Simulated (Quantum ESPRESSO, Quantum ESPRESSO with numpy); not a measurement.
# Band extrema and thermoelectric coefficients of K2Se, part 4 of 4

Wanted: the gap, valleys, effective masses and constant-relaxation-time transport of K2Se.

Quantum ESPRESSO 7.5; DFT LDA, scalar-relativistic, plane waves, GBRV ultrasoft pseudopotentials.

So far. Step 6 (Bands along a path): The path shows an indirect gap of 2.11 eV (valence top at X, conduction bottom at Γ). The least direct gap is 2.36 eV. Step 7 (Curvature at the band edges): The refined gap is 2.110 eV, within a few meV of the value on the ground-state mesh.

### Step 8. Transport from the interpolated bands

The bands are interpolated by star functions and summed on a fine mesh. With rigid bands and one relaxation time τ, the Seebeck coefficient is free of τ and the conductivities scale with it.

This step: DFT LDA, scalar-relativistic, plane waves, GBRV ultrasoft pseudopotentials (Quantum ESPRESSO with numpy post-processing).

This step gave:

```yaml
hole_density_of_states_mass_at_300_k: 26.3 m_e, all valleys
electron_density_of_states_mass_at_300_k: 0.306 m_e, all valleys; rough where light
gap_used: 2.11 eV
```

Rigid bands, constant relaxation time; rows that the mesh does not resolve are left out; x, y and z agree. Transport, by row, the first 40 of 47 rows:

```csv
T (K),"doping (cm^-3, + holes)",mu - E_VBM (eV),S x (uV/K),sigma/tau x (1/(Ω m s)),kappa_e/tau x (W/(m K s)),S² sigma/tau x (W/(m K² s)),"R_H, B along z (cm³/C)",Lorenz number (1e-8 V²/K²),conductivity mass (m_e),minority/majority carriers,mean S with tau ~ 1/DOS (uV/K)
300,-1.00e21,3.045,-10.7,5.68e19,4.16e14,6.54e9,-0.00624,2.44,0.496,2.40e-51,1.3
300,-3.00e20,2.584,-22.1,2.18e19,1.58e14,1.06e10,-0.0208,2.42,0.387,4.30e-43,-10
300,-1.00e20,2.351,-44.1,8.15e18,5.75e13,1.58e10,-0.0625,2.35,0.346,1.10e-38,-29.5
300,-3.00e19,2.217,-90.6,2.60e18,1.70e13,2.14e10,-0.208,2.18,0.325,6.40e-36,-61.1
300,-1.00e19,2.152,-158.2,8.92e17,5.34e12,2.23e10,-0.623,2,0.316,2.40e-34,-119
300,-3.00e18,2.107,-250.5,2.70e17,1.53e12,1.70e10,-2.07,1.89,0.312,4.50e-33,-204.3
300,-1.00e18,2.075,-341.7,9.04e16,5.03e11,1.06e10,-6.22,1.85,0.312,4.70e-32,-292.7
300,-1.00e17,2.013,-538.5,9.05e15,4.99e10,2.63e9,-62.2,1.84,0.311,5.10e-30,-488.2
300,1.00e17,0.2696,1080,2.58e14,1.08e9,3.01e8,143,1.39,10.9,5.10e-30,1085
300,1.00e18,0.2101,881.7,2.58e15,1.08e10,2.00e9,14.3,1.39,10.9,5.10e-32,886.8
300,3.00e18,0.1817,787,7.73e15,3.23e10,4.79e9,4.77,1.39,10.9,5.70e-33,792.1
300,1.00e19,0.1505,683.3,2.58e16,1.08e11,1.20e10,1.43,1.4,10.9,5.10e-34,688.4
300,3.00e19,0.1221,588.6,7.72e16,3.24e11,2.68e10,0.477,1.4,10.9,5.70e-35,593.9
300,1.00e20,0.0907,484.9,2.57e17,1.08e12,6.05e10,0.143,1.4,11,5.10e-36,490.4
300,3.00e20,0.0618,390.4,7.69e17,3.25e12,1.17e11,0.0479,1.41,11,5.50e-37,396.7
300,1.00e21,0.0285,287.2,2.54e18,1.10e13,2.09e11,0.0146,1.44,11.1,4.60e-38,296
600,-1.00e21,3.033,-24.3,5.63e19,8.54e14,3.32e10,-0.00629,2.53,0.501,2.50e-25,10.4
600,-3.00e20,2.579,-44.3,2.16e19,3.04e14,4.25e10,-0.0208,2.34,0.391,5.40e-21,-21.6
600,-1.00e20,2.341,-84.8,8.03e18,1.06e14,5.77e10,-0.0626,2.19,0.351,1.60e-18,-56.2
600,-3.00e19,2.196,-156.2,2.54e18,3.05e13,6.20e10,-0.208,2,0.333,8.80e-17,-115.5
600,-1.00e19,2.113,-239,8.63e17,9.83e12,4.93e10,-0.625,1.9,0.326,1.30e-15,-193
600,-3.00e18,2.041,-338.2,2.61e17,2.90e12,2.98e10,-2.08,1.85,0.324,1.80e-14,-289.6
600,-1.00e18,1.981,-431.6,8.71e16,9.62e11,1.62e10,-6.25,1.84,0.323,1.70e-13,-382.1
600,-1.00e17,1.861,-629.4,8.72e15,9.60e10,3.45e9,-62.5,1.83,0.323,1.70e-11,-579.5
600,1.00e17,0.5797,1132,2.40e14,1.68e9,3.07e8,148,1.17,11.8,1.70e-11,-
600,1.00e18,0.4606,934,2.40e15,1.68e10,2.09e9,14.8,1.17,11.8,1.70e-13,974.8
600,3.00e18,0.4038,839.4,7.19e15,5.05e10,5.07e9,4.92,1.17,11.8,1.90e-14,880.1
600,1.00e19,0.3415,735.6,2.40e16,1.69e11,1.30e10,1.48,1.17,11.8,1.70e-15,776.4
600,3.00e19,0.2847,640.9,7.19e16,5.06e11,2.95e10,0.492,1.17,11.8,1.90e-16,681.7
600,1.00e20,0.2222,537.2,2.40e17,1.69e12,6.91e10,0.148,1.17,11.8,1.70e-17,578.1
600,3.00e20,0.1648,442.4,7.18e17,5.07e12,1.41e11,0.0492,1.18,11.8,1.90e-18,483.6
600,1.00e21,0.1002,338.5,2.39e18,1.70e13,2.73e11,0.0148,1.19,11.8,1.60e-19,380.5
900,-3.00e20,2.569,-65.9,2.14e19,4.34e14,9.26e10,-0.0209,2.26,0.396,1.50e-13,-33.8
900,-1.00e20,2.324,-119.8,7.86e18,1.47e14,1.13e11,-0.0627,2.07,0.358,1.10e-11,-82.4
900,-3.00e19,2.162,-202.7,2.47e18,4.27e13,1.01e11,-0.209,1.92,0.343,2.80e-10,-157.6
900,-1.00e19,2.055,-290.4,8.35e17,1.40e13,7.04e10,-0.627,1.86,0.337,3.40e-9,-241.9
900,-3.00e18,1.954,-391.6,2.52e17,4.17e12,3.86e10,-2.09,1.84,0.336,4.10e-8,-341.7
900,-1.00e18,1.867,-485.5,8.41e16,1.39e12,1.98e10,-6.26,1.83,0.335,3.80e-7,-435.2
900,-1.00e17,1.687,-683.6,8.42e15,1.39e11,3.93e9,-62.6,1.83,0.335,3.90e-5,-633.1
900,1.00e17,0.8994,1146,2.30e14,4.06e9,3.03e8,123,1.96,12.2,3.90e-5,-
```

Mean of the diagonal. Table of Seebeck coefficient by p-type doping:

| p-type doping (cm^-3) | 300 K (μV/K) | 600 K (μV/K) | 900 K (μV/K) |
| --- | --- | --- | --- |
| 1.0e17 | 1080 | 1132 | 1146 |
| 1.0e18 | 882 | 934 | 952 |
| 3.0e18 | 787 | 839 | 857 |
| 1.0e19 | 683 | 736 | 753 |
| 3.0e19 | 589 | 641 | 659 |
| 1.0e20 | 485 | 537 | 555 |
| 3.0e20 | 390 | 442 | 460 |
| 1.0e21 | 287 | 338 | 356 |

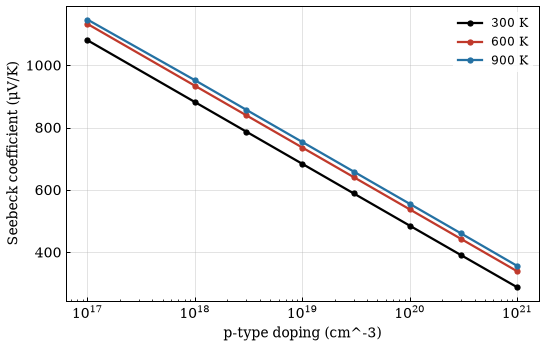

Seebeck coefficient against p-type doping.

The density of states has structure finer than the step of the table below, so its rows give means over 0.25 eV, whole bins alone (the curve runs from -1.5 to 3.6 eV). Peaks (eV: height): -0.720: 11.0, -0.180: 17.1, -0.040: 19.2.

Density of states against energy, zero at the valence-band maximum; means over each step:

| energy (eV) | density of states (states/eV/cell) |
| --- | --- |
| -1.25 | 0 |
| -1.00 | 0.256 |
| -0.75 | 5.87 |
| -0.50 | 2.49 |
| -0.25 | 7.78 |
| 0.00 | 7.60 |
| 0.25 | 0 |
| 0.50 | 0 |
| 0.75 | 0 |
| 1.00 | 0 |
| 1.25 | 0 |
| 1.50 | 0 |
| 1.75 | 0 |
| 2.00 | 7.1e-4 |
| 2.25 | 0.0459 |
| 2.50 | 0.0927 |
| 2.75 | 0.139 |
| 3.00 | 0.196 |
| 3.25 | 0.901 |

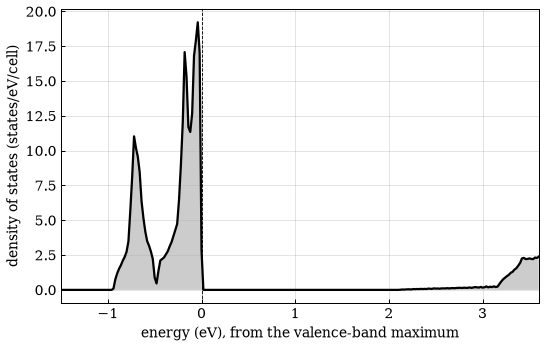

Density of states, plotted against energy.

Settings: bands on 14×14×14 points, 692 star functions (5 a point), sums on 90×90×90; no shift of the gap.

The thermal density-of-states mass of electrons, 0.31 mₑ, agrees with 0.30 mₑ from the curvature and the valley count.

### Step 9. Outcome

| Quantity | Value |
| --- | --- |
| gap | 2.110 eV, indirect |
| valence-band maximum | X |
| conduction-band minimum | Γ |
| electron masses (mₑ) | 0.301, 0.301, 0.301 |
| hole valleys | 3 |
| hole masses along [100], from the top branch down (mₑ) | 4.84, 4.84 |
| hole masses along [111], from the top branch down (mₑ) | 10.1, 1.41 |
| Seebeck coefficient at 300 K, n-type 1e19 cm⁻³ (x, y, z) | -158, -158, -158 µV/K |
| Seebeck coefficient at 300 K, p-type 1e19 cm⁻³ (x, y, z) | 683, 683, 683 µV/K |

In words: K2Se has an indirect gap of 2.11 eV at this level, from X to Γ, with conductivity masses of 0.30 mₑ (from the curvature) for electrons and 11 mₑ (thermal average) for holes. The conduction valley is nearly isotropic. The valence top is 2-fold degenerate, so holes have several branches whose masses depend on direction. At 1e20 cm⁻³ and 300 K the power factor over τ is larger for holes, by a factor of 3.8; equal relaxation times are assumed, which favours heavy bands. Between 1e17 and 1e18 cm⁻³ the Seebeck coefficient of holes falls by 198 µV/K, the (k/e) ln 10 = 198 µV/K a decade of a non-degenerate gas. At 300 K and 1e18 cm⁻³ the holes give a Lorenz number of 1.39e-8 V²/K², against 1.86e-8 for one parabolic band: bands that are flat along one direction or narrow against kT pull it down (1.49e-8 in two dimensions). Holes this heavy tend to trap themselves as small polarons, for which band transport fails. Semilocal functionals usually give gaps that are too small, and light masses that are too light along with them. Spin–orbit coupling is left out, which can shift and split bands of the heavier elements.

Measured cost of this study's runs, whether or not they are used above (Quantum ESPRESSO's pw.x, LDA, K2Se, 3 atoms, cutoff 40 Ry), all on 4 MPI ranks of Arm Neoverse V2, shared host:

| run | k-mesh | dense mesh | runs | wall time |
| --- | --- | --- | --- | --- |
| SCF | 4×4×4 | – | 1 | 4.5 s |
| cell relaxation | 6×6×6 | – | 1 | 70 s |
| SCF | 6×6×6 | – | 1 | 11 s |
| states at fixed density | 14×14×14 | 14×14×14 | 1 | 53 s |
| bands at fixed density | – | – | 2 | 26 to 51 s each |

Each time is that of one step. Some steps read the files of earlier runs, which need not all be listed here.

[Launcher and loader lines and one remark on files are left out of these logs.]

[Logs are printed without paths, hosts, clocks, repeated set-up lines and the standing remarks that a program may print on its own settings, such as how far it seeks lower states.]

[Hosts, paths, dates, database ids (printed as entryN), source tags and the programs' standing remarks are cut or masked in the printed files.]
